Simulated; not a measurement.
System: SnGeSe2, space group P-6m2, 4 atoms in the cell.

```cif
data_structure
_symmetry_space_group_name_H-M 'P-6m2'
_symmetry_Int_Tables_number 187
_cell_length_a 3.9256
_cell_length_b 3.9256
_cell_length_c 7.5945
_cell_angle_alpha 90.000
_cell_angle_beta 90.000
_cell_angle_gamma 120.000
_cell_volume 101.35
loop_
_atom_site_label
_atom_site_type_symbol
_atom_site_symmetry_multiplicity
_atom_site_Wyckoff_symbol
_atom_site_fract_x
_atom_site_fract_y
_atom_site_fract_z
_atom_site_occupancy
Sn1 Sn 1 b 0.00000 0.00000 0.50000 1
Ge1 Ge 1 a 0.00000 0.00000 0.00000 1
Se1 Se 2 i 0.66667 0.33333 0.23507 1
```

Level of theory: DFT PBE, scalar-relativistic, plane waves, PAW, no spin polarisation, 12×12×6 k mesh.

Predict the main features of the band structure. The path is Γ–M–K–Γ–A–L–H–A|L–M|H–K.

A metal: 2 bands cross the Fermi level along this path. The last band that the electron count would fill rises to 0.71 eV above the Fermi level at Γ, leaving holes there, and the next band dips to 0.36 eV below it between H and K, holding electrons: an overlap of 1.07 eV. Bands cross the Fermi level on Γ–M, M–K, K–Γ, Γ–A, A–L, H–A and H–K, and not on L–H and L–M. At M the nearest levels lie 1.35 eV below and 1.37 eV above the Fermi level.

The structure is an invented one, so it need not be a known or stable phase.

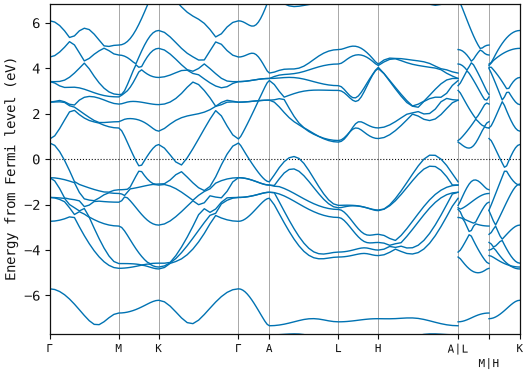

Band structure. Energies are counted from the Fermi level.

Timing: a run of the PBE single point behind this (4 atoms in its input) took 3.3 min of wall time on one thread of Intel Xeon at 2.5 GHz (Skylake/Cascade Lake), with a peak memory of 0.66 GiB. Command: `dft run input.yaml --threads 1 --pin off --max-ram 2560MiB --backend cpu --events-out ev --progress --plain --runs-dir out`. The host was shared, so the time is rough. The program was a development build.
